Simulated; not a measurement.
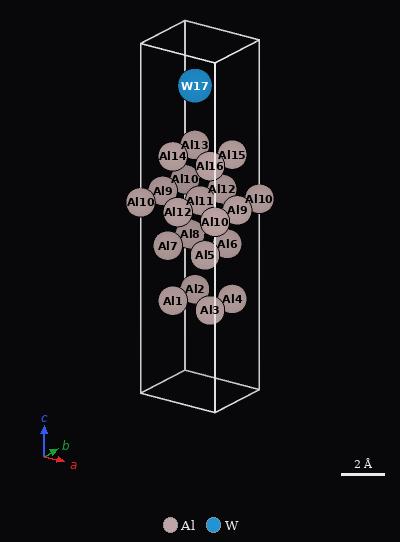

**Figure 1.** The input geometry (spheres-only view of the cell of the calculation, with the vacuum cut short, seen slightly off an axis; atoms are numbered from 1 in the order of the input). An atom can appear more than once, as a periodic image.

**Geometry relaxation of Al$_{16}$W (part 1 of 4)**

System: Al$_{16}$W (slab, 17 atoms in the cell).
Method: DFT PBE+D3(BJ), scalar-relativistic, plane waves, PAW, spin-polarised.

The structure derives from an entry of the Crystallography Open Database. The input holds or restrains some coordinates. Forces given for the steps count only the free coordinates. It belongs to a series of runs on one base structure; here: W put at a top Al site. Figures and captions count atoms from 1; the log counts them from 0 in places.

**Output**
```
Engine: dft, x86_64-unknown-linux-gnu
Pseudopotentials: kind: paw
Pseudopotential: Al, paw, valence charge 3, recommended cutoff 420 eV (normal), Al.paw
Pseudopotential: W, paw, valence charge 14, recommended cutoff 420 eV (normal), W.paw
Functional definition: PBE
  parameter kappa = 0.804
  parameter beta = 0.06672455060314922
  exchange = pbe_x(kappa = kappa, mu = beta*pi^2/3)
  correlation = pbe_c(beta = beta)
Crystal: 17 atoms, lattice volume = 711.529 Å³
Basis set: ecut = 420 eV, 13899 PW (Γ), exchange–correlation on 80×80×360 points (8 copies of the dense FFT grid, shifted against one another)
Bands: 50, of which v1, the nominal top of the filled ones, is band 31 counted from 1 (30 counted from 0)
Symmetry: 6 space group operations
k-points: 7 of 36 (time reversal used)
Non-local potential: Al, projectors of the file, l = 0: 2, l = 1: 2, l = 2: 1
Non-local potential: W, projectors of the file, l = 0: 3, l = 1: 2, l = 2: 2, l = 3: 1
PAW form: soft (Blöchl's): semilocal exchange-correlation on the pseudo side does not see the compensation charge
PAW one-centre angular grid: Al, 110 points (default); XC on 64 Gauss nodes
PAW one-centre angular grid: W, 590 points (default); XC on 64 Gauss nodes
Initial density: superposition of atomic densities (neutral atoms: chi_scale 0, normalization atom)
Starting moments: Σ|m| = 4 μB on 1 of 17 sites
Initial wavefunctions: pseudopotential atomic-orbital guess
Functional: x = pbe(κ = 0.804, μ = 0.2195149727645171), c = pbe(β = 0.06672455060314922)
SCF iter   1: F=—  HF=-18983.589329 eV  |F-HF|=—  |Δ(HF+E_count)|=         —  Δρ=1.26e-2 (↑1.26e-2 ↓1.02e-2)  dr2=5.81e1  dr2_m=7.88e-2  M=3.678 μB ∫|m|=3.937 μB  β_m=1.00  ethr=3.10e-3  p=0.000 e·Å  D=1.18e-7 V/Å  ΔV_dip=-0.00 eV  dr2_dipole=1.08e1  V_vac-E_F(+/−)=6.53/6.53 eV  ⟨swp⟩=10.9  Hψ=4274  notcnv=0  defer=1
Mixer restart at iter 1: flushing history
efield: sawtooth ramp at fractional position 0.9965 (placed from the atoms, in the widest stretch of the axis that holds none; the zero of the levels goes with the place), width 0.0400; the density the first Hamiltonian is built on has a dipole p = 0.000 e·Å; the dipole correction subtracts the counter field D = 1.18e-7 V/Å, which shifts the + side's vacuum level by -0.00 eV against the − side's; the planar-averaged density in the ramp window peaks in size at 5.4e-7 e/Å³
preconditioner: auto → LDOS  [metal: Δε(μ)=0.016 eV  Ē_g=6.277 eV  σ=0.100 eV  W_gap=0.09  n_scr=80 (ndim 8)  ℏωp=10.2 eV  f_vac=0.455  D(μ)=14.31/eV (n_scr^D=80)]
spin=Collinear: LDOS preconditioning applied to the charge; magnetization (m = ρ↑ − ρ↓) channel mixes plain (no charge-response kernel on spin).
SCF iter   2: F=—  HF=-18981.617065 eV  |F-HF|=—  |Δ(HF+E_count)|=    1.97e0  Δρ=8.47e-3 (↑7.38e-3 ↓8.47e-3)  dr2=3.23e1  dr2_m=9.71e-3  M=4.068 μB ∫|m|=4.280 μB  β_m=0.57  ethr=3.10e-3  p=-0.038 e·Å  D=-9.54e-3 V/Å  ΔV_dip=0.25 eV  dr2_dipole=7.80e0  V_vac-E_F(+/−)=5.82/5.57 eV  ⟨swp⟩=2.6  Hψ=978  notcnv=0  defer=135
density mixer auto → msr1: a metal under ldos (density of states about μ 1.24 of a free-electron gas's, 80 screened modes)
SCF iter   3: F=—  HF=-18979.611781 eV  |F-HF|=—  |Δ(HF+E_count)|=    2.01e0  Δρ=5.62e-3 (↑5.62e-3 ↓5.56e-3)  dr2=8.62e-1  dr2_m=1.69e-1  M=4.383 μB ∫|m|=4.761 μB  β_m=0.73  ethr=3.10e-3  p=-0.002 e·Å  D=-3.89e-4 V/Å  ΔV_dip=0.01 eV  dr2_dipole=4.30e-1  V_vac-E_F(+/−)=3.79/3.78 eV  ⟨swp⟩=4.2  Hψ=1224  notcnv=0  defer=138
SCF iter   4: F=—  HF=-18979.799513 eV  |F-HF|=—  |Δ(HF+E_count)|=   1.88e-1  Δρ=2.16e-3 (↑2.16e-3 ↓1.46e-3)  dr2=2.51e-1  dr2_m=1.37e-2  M=4.430 μB ∫|m|=4.855 μB  β_m=0.69  ethr=1.39e-3  p=0.044 e·Å  D=1.11e-2 V/Å  ΔV_dip=-0.29 eV  dr2_dipole=7.54e-2  V_vac-E_F(+/−)=3.90/4.19 eV  ⟨swp⟩=3.1  Hψ=1291  notcnv=0  defer=153
SCF iter   5: F=—  HF=-18979.837033 eV  |F-HF|=—  |Δ(HF+E_count)|=         —  Δρ=1.54e-3 (↑1.54e-3 ↓8.13e-4)  dr2=4.17e-2  dr2_m=7.83e-3  M=4.507 μB ∫|m|=4.983 μB  β_m=0.69  ethr=4.05e-4  p=0.039 e·Å  D=9.94e-3 V/Å  ΔV_dip=-0.26 eV  dr2_dipole=1.91e-2  V_vac-E_F(+/−)=3.82/4.08 eV  ⟨swp⟩=2.0  Hψ=858  notcnv=0  defer=154
SCF iter   6: F=—  HF=-18979.850596 eV  |F-HF|=—  |Δ(HF+E_count)|=   1.36e-2  Δρ=4.60e-4 (↑4.60e-4 ↓3.96e-4)  dr2=1.42e-3  dr2_m=9.84e-4  M=4.529 μB ∫|m|=5.009 μB  β_m=0.78  ethr=6.72e-5  p=0.033 e·Å  D=8.40e-3 V/Å  ΔV_dip=-0.22 eV  dr2_dipole=1.28e-4  V_vac-E_F(+/−)=3.82/4.04 eV  ⟨swp⟩=2.1  Hψ=939  notcnv=0  defer=154
SCF iter   7: F=—  HF=-18979.856471 eV  |F-HF|=—  |Δ(HF+E_count)|=   5.87e-3  Δρ=2.44e-4 (↑2.44e-4 ↓2.02e-4)  dr2=9.53e-4  dr2_m=2.85e-4  M=4.559 μB ∫|m|=5.049 μB  β_m=0.83  ethr=2.29e-6  p=0.038 e·Å  D=9.59e-3 V/Å  ΔV_dip=-0.25 eV  dr2_dipole=3.51e-7  V_vac-E_F(+/−)=3.78/4.03 eV  ⟨swp⟩=2.9  Hψ=1270  notcnv=0  defer=154
SCF iter   8: F=—  HF=-18979.857932 eV  |F-HF|=—  |Δ(HF+E_count)|=   1.46e-3  Δρ=7.08e-5 (↑7.08e-5 ↓6.57e-5)  dr2=4.70e-5  dr2_m=2.35e-5  M=4.575 μB ∫|m|=5.072 μB  β_m=0.87  ethr=1.54e-6  p=0.038 e·Å  D=9.69e-3 V/Å  ΔV_dip=-0.25 eV  dr2_dipole=1.17e-5  V_vac-E_F(+/−)=3.77/4.02 eV  ⟨swp⟩=2.5  Hψ=1154  notcnv=0  defer=154
SCF iter   9: F=—  HF=-18979.858075 eV  |F-HF|=—  |Δ(HF+E_count)|=   1.44e-4  Δρ=2.19e-5 (↑2.19e-5 ↓1.80e-5)  dr2=2.09e-5  dr2_m=1.19e-6  M=4.583 μB ∫|m|=5.081 μB  β_m=0.82  ethr=7.58e-8  p=0.039 e·Å  D=9.89e-3 V/Å  ΔV_dip=-0.26 eV  dr2_dipole=5.11e-8  V_vac-E_F(+/−)=3.76/4.01 eV  ⟨swp⟩=3.1  Hψ=1302  notcnv=0  defer=154
SCF iter  10: F=-18979.858075 eV  HF=-18979.858075 eV  |F-HF|=3.18e-7  |Δ(HF+E_count)|=   4.55e-7  Δρ=7.01e-6 (↑7.01e-6 ↓4.87e-6)  dr2=7.34e-7  dr2_m=1.60e-7  M=4.583 μB ∫|m|=5.082 μB  ethr=3.37e-8  p=0.039 e·Å  D=9.87e-3 V/Å  ΔV_dip=-0.26 eV  dr2_dipole=1.74e-8  V_vac-E_F(+/−)=3.76/4.02 eV  ⟨swp⟩=47.2  Hψ=9376  notcnv=0
SCF 1 converged in 10 iterations: F = -18979.858075 eV  dr2 = 7.34e-7
  greatest PAW one-centre occupation: 1.000 electrons in one spin orbital (limit 2), on the W atom at site 16 (counted from 0), in its partial waves of l = 0
relax step   1: F+E_penalty+E_count = -18979.85807532 eV  Δ(F+E_penalty+E_count) = +0.000e0 eV  max|allowed force component| = 1.326e0 eV/Å  Δτ_max = 0.0000 Å  (10 SCF iters, dr2 threshold 2.25e-5 eV, accepted)
Initial density: handed on by an earlier stage of this run
Starting moments: Σ|m| = 4 μB on 1 of 17 sites; this step starts from the density that it was given
Initial wavefunctions: those handed on with the density
iter 1 solved again at ethr=2.12e-4 eV; its pass at ethr=3.10e-3 eV (dr2=1.32e-1 eV) is discarded
SCF iter   1: F=—  HF=-18979.883350 eV  |F-HF|=—  |Δ(HF+E_count)|=         —  Δρ=6.95e-3 (↑6.95e-3 ↓6.85e-3)  dr2=1.24e-1  dr2_m=2.99e-1  M=4.522 μB ∫|m|=4.939 μB  β_m=1.00  ethr=2.12e-4  p=0.039 e·Å  D=9.87e-3 V/Å  ΔV_dip=-0.26 eV  dr2_dipole=6.08e-3  V_vac-E_F(+/−)=3.73/3.99 eV  ⟨swp⟩=1.6  Hψ=2476  notcnv=0  defer=148
efield: sawtooth ramp at fractional position 0.9965 (handed on by an earlier solve), width 0.0400; the density the first Hamiltonian is built on has a dipole p = 0.039 e·Å; the dipole correction subtracts the counter field D = 9.87e-3 V/Å, which shifts the + side's vacuum level by -0.26 eV against the − side's; the planar-averaged density in the ramp window peaks in size at 7.7e-7 e/Å³
preconditioner: auto → LDOS  [metal: Δε(μ)=0.104 eV  Ē_g=5.992 eV  σ=0.100 eV  W_gap=0.49  n_scr=80 (ndim 8)  ℏωp=10.2 eV  f_vac=0.477  D(μ)=7.15/eV (n_scr^D=28)]
spin=Collinear: LDOS preconditioning applied to the charge; magnetization (m = ρ↑ − ρ↓) channel mixes plain (no charge-response kernel on spin).
SCF iter   2: F=—  HF=-18980.127723 eV  |F-HF|=—  |Δ(HF+E_count)|=   2.44e-1  Δρ=1.19e-3 (↑1.19e-3 ↓8.27e-4)  dr2=4.39e-2  dr2_m=2.39e-3  M=4.445 μB ∫|m|=4.902 μB  β_m=0.32  ethr=2.00e-4  p=0.046 e·Å  D=1.16e-2 V/Å  ΔV_dip=-0.30 eV  dr2_dipole=6.52e-6  V_vac-E_F(+/−)=3.71/4.01 eV  ⟨swp⟩=2.9  Hψ=1350  notcnv=0  defer=148
density mixer auto → msr1: a metal under ldos (density of states about μ 1.10 of a free-electron gas's, 80 screened modes)
SCF iter   3: F=—  HF=-18980.125204 eV  |F-HF|=—  |Δ(HF+E_count)|=   2.52e-3  Δρ=6.08e-4 (↑6.01e-4 ↓6.08e-4)  dr2=1.09e-2  dr2_m=9.35e-4  M=4.445 μB ∫|m|=4.912 μB  β_m=0.52  ethr=7.08e-5  p=0.047 e·Å  D=1.20e-2 V/Å  ΔV_dip=-0.31 eV  dr2_dipole=6.36e-7  V_vac-E_F(+/−)=3.70/4.01 eV  ⟨swp⟩=1.9  Hψ=762  notcnv=0  defer=149
SCF iter   4: F=—  HF=-18980.126493 eV  |F-HF|=—  |Δ(HF+E_count)|=   1.29e-3  Δρ=1.98e-4 (↑1.98e-4 ↓1.67e-4)  dr2=4.02e-4  dr2_m=1.35e-4  M=4.431 μB ∫|m|=4.918 μB  β_m=0.70  ethr=1.76e-5  p=0.045 e·Å  D=1.15e-2 V/Å  ΔV_dip=-0.30 eV  dr2_dipole=3.24e-5  V_vac-E_F(+/−)=3.71/4.01 eV  ⟨swp⟩=2.1  Hψ=960  notcnv=0  defer=149
SCF iter   5: F=—  HF=-18980.127027 eV  |F-HF|=—  |Δ(HF+E_count)|=   5.34e-4  Δρ=8.19e-5 (↑8.19e-5 ↓6.10e-5)  dr2=8.57e-5  dr2_m=2.23e-5  M=4.420 μB ∫|m|=4.914 μB  β_m=0.85  ethr=6.48e-7  p=0.042 e·Å  D=1.07e-2 V/Å  ΔV_dip=-0.28 eV  dr2_dipole=8.33e-6  V_vac-E_F(+/−)=3.74/4.02 eV  ⟨swp⟩=2.6  Hψ=1190  notcnv=0  defer=149
SCF iter   6: F=—  HF=-18980.127176 eV  |F-HF|=—  |Δ(HF+E_count)|=   1.50e-4  Δρ=3.37e-5 (↑3.37e-5 ↓2.50e-5)  dr2=1.91e-5  dr2_m=3.12e-6  M=4.414 μB ∫|m|=4.912 μB  β_m=0.81  ethr=1.38e-7  p=0.041 e·Å  D=1.04e-2 V/Å  ΔV_dip=-0.27 eV  dr2_dipole=2.36e-7  V_vac-E_F(+/−)=3.75/4.02 eV  ⟨swp⟩=30.2  Hψ=8741  notcnv=0
SCF iter   7: F=-18980.127189 eV  HF=-18980.127194 eV  |F-HF|=4.16e-6  |Δ(HF+E_count)|=   1.75e-5  Δρ=1.16e-5 (↑1.07e-5 ↓1.16e-5)  dr2=5.62e-6  dr2_m=5.92e-7  M=4.412 μB ∫|m|=4.912 μB  ethr=3.08e-8  p=0.040 e·Å  D=1.02e-2 V/Å  ΔV_dip=-0.27 eV  dr2_dipole=2.09e-6  V_vac-E_F(+/−)=3.75/4.02 eV  ⟨swp⟩=20.1  Hψ=6623  notcnv=0
SCF 2 converged in 7 iterations: F = -18980.127189 eV  dr2 = 5.62e-6
relax step   2: F+E_penalty+E_count = -18980.12718947 eV  Δ(F+E_penalty+E_count) = -2.691e-1 eV  max|allowed force component| = 1.414e0 eV/Å  Δτ_max = 0.1946 Å  (7 SCF iters, dr2 threshold 1.00e-4 eV, accepted)
[... from here on the SCF iterations and repeated set-up lines of each step are left out, up to the last step ...]
SCF 3 converged in 6 iterations: F = -18980.395198 eV  dr2 = 6.00e-6
relax step   3: F+E_penalty+E_count = -18980.39519812 eV  Δ(F+E_penalty+E_count) = -2.680e-1 eV  max|allowed force component| = 1.145e0 eV/Å  Δτ_max = 0.1947 Å  (6 SCF iters, dr2 threshold 1.00e-4 eV, accepted)
SCF 4 converged in 8 iterations: F = -18980.662656 eV  dr2 = 9.30e-7
relax step   4: F+E_penalty+E_count = -18980.66265594 eV  Δ(F+E_penalty+E_count) = -2.675e-1 eV  max|allowed force component| = 7.188e-1 eV/Å  Δτ_max = 0.1948 Å  (8 SCF iters, dr2 threshold 1.00e-4 eV, accepted)
SCF 5 converged in 7 iterations: F = -18981.002144 eV  dr2 = 1.59e-5
relax step   5: F+E_penalty+E_count = -18981.00214432 eV  Δ(F+E_penalty+E_count) = -3.395e-1 eV  max|allowed force component| = 1.466e0 eV/Å  Δτ_max = 0.1951 Å  (7 SCF iters, dr2 threshold 1.00e-4 eV, accepted)
SCF 6 converged in 8 iterations: F = -18981.459223 eV  dr2 = 1.02e-5
relax step   6: F+E_penalty+E_count = -18981.45922283 eV  Δ(F+E_penalty+E_count) = -4.571e-1 eV  max|allowed force component| = 1.534e0 eV/Å  Δτ_max = 0.1957 Å  (8 SCF iters, dr2 threshold 1.00e-4 eV, accepted)
SCF 7 converged in 9 iterations: F = -18981.986372 eV  dr2 = 4.25e-5
relax step   7: F+E_penalty+E_count = -18981.98637237 eV  Δ(F+E_penalty+E_count) = -5.271e-1 eV  max|allowed force component| = 4.346e-1 eV/Å  Δτ_max = 0.1923 Å  (9 SCF iters, dr2 threshold 1.00e-4 eV, accepted)
SCF 8 converged in 11 iterations: F = -18982.251397 eV  dr2 = 1.50e-7
relax step   8: F+E_penalty+E_count = -18982.25139706 eV  Δ(F+E_penalty+E_count) = -2.650e-1 eV  max|allowed force component| = 3.285e-1 eV/Å  Δτ_max = 0.1951 Å  (11 SCF iters, dr2 threshold 1.51e-5 eV, accepted)
SCF 9 converged in 10 iterations: F = -18982.426359 eV  dr2 = 3.77e-7
relax step   9: F+E_penalty+E_count = -18982.42635851 eV  Δ(F+E_penalty+E_count) = -1.750e-1 eV  max|allowed force component| = 3.317e-1 eV/Å  Δτ_max = 0.2000 Å  (10 SCF iters, dr2 threshold 8.66e-6 eV, accepted)
SCF 10 converged in 6 iterations: F = -18982.638532 eV  dr2 = 4.22e-6
relax step  10: F+E_penalty+E_count = -18982.63853246 eV  Δ(F+E_penalty+E_count) = -2.122e-1 eV  max|allowed force component| = 2.919e-1 eV/Å  Δτ_max = 0.1955 Å  (6 SCF iters, dr2 threshold 6.29e-5 eV, accepted)
SCF 11 converged in 11 iterations: F = -18982.811452 eV  dr2 = 6.18e-7
relax step  11: F+E_penalty+E_count = -18982.81145222 eV  Δ(F+E_penalty+E_count) = -1.729e-1 eV  max|allowed force component| = 3.068e-1 eV/Å  Δτ_max = 0.2000 Å  (11 SCF iters, dr2 threshold 6.60e-5 eV, accepted)
SCF 12 converged in 14 iterations: F = -18982.978249 eV  dr2 = 1.69e-7
relax step  12: F+E_penalty+E_count = -18982.97824899 eV  Δ(F+E_penalty+E_count) = -1.668e-1 eV  max|allowed force component| = 2.189e-1 eV/Å  Δτ_max = 0.1967 Å  (14 SCF iters, dr2 threshold 7.29e-5 eV, accepted)
SCF 13 converged in 10 iterations: F = -18983.104085 eV  dr2 = 2.74e-7
relax step  13: F+E_penalty+E_count = -18983.10408478 eV  Δ(F+E_penalty+E_count) = -1.258e-1 eV  max|allowed force component| = 3.639e-1 eV/Å  Δτ_max = 0.1950 Å  (10 SCF iters, dr2 threshold 2.44e-5 eV, accepted)
SCF 14 converged in 9 iterations: F = -18983.217956 eV  dr2 = 5.13e-8
relax step  14: F+E_penalty+E_count = -18983.21795568 eV  Δ(F+E_penalty+E_count) = -1.139e-1 eV  max|allowed force component| = 2.634e-1 eV/Å  Δτ_max = 0.2000 Å  (9 SCF iters, dr2 threshold 6.75e-5 eV, accepted)
SCF 15 converged in 13 iterations: F = -18983.247485 eV  dr2 = 1.72e-7
relax step  15: F+E_penalty+E_count = -18983.24748477 eV  Δ(F+E_penalty+E_count) = -2.953e-2 eV  max|allowed force component| = 7.539e-2 eV/Å  Δτ_max = 0.1665 Å  (13 SCF iters, dr2 threshold 3.63e-5 eV, accepted)
```

Cost: the PBE+D3(BJ) relaxation behind this (17 atoms in its input) took 12 min on 2 threads of AMD EPYC 7R43 (Zen 3), with a peak memory of 1.2 GiB. Command: `dft run input.yaml --threads 2 --pin off --max-ram 5120MiB --backend cpu --events-out ev --progress --plain --runs-dir out`. The host was shared with other jobs. The program was a development build.
